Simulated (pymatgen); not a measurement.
# CdGeAs₂: X-ray powder diffraction

CdGeAs₂ is tetragonal, space group I4̄2d (No. 122). This is a computed pattern, not a measured one: kinematic X-ray intensities for X-rays of 0.4592 Å from 2° to 15°, with B factors of 0.6 to 1.0 Å² and neutral spherical atoms. Lines under 0.5 % of the strongest are left out.

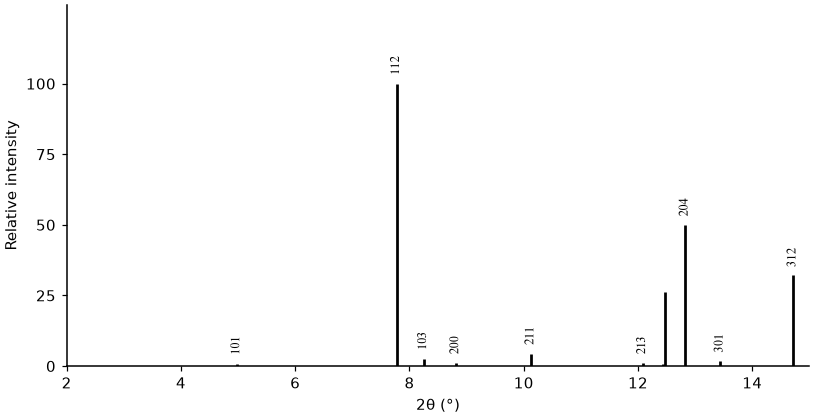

## Exercises

1. What d belongs to the highest line, at 2θ = 7.77°?
2. Where would the line at 12.82° stand with Cr Kα radiation (2.291 Å)?
3. (220) stands at 12.47° and (112) at 7.77°. What are a and c of this tetragonal cell?
4. How many lines reach a fifth of the strongest?

## Answers

1. d = λ / (2 sin θ) = 0.4592 / (2 × sin 3.885°) = 3.389 Å; the planes are (112).
2. The spacing stays at 2.056 Å, so sin θ = 2.291 / (2 × 2.056) = 0.5571 and 2θ = 67.7°.
3. (220) gives a = d√(h² + k²) = 2.114 × 2.828 = 5.98 Å. With it (112), at d = 3.388 Å, leaves l²/c² = 1/d² − (h² + k²)/a² = 0.0312 Å⁻², so c = 11.33 Å.
4. Four: at 7.8°, 12.5°, 12.8° and 14.7°.

Measured cost: 5.8 s on 1 thread of Arm Neoverse N1, shared host (pymatgen, X-ray powder pattern, CdGeAs2).
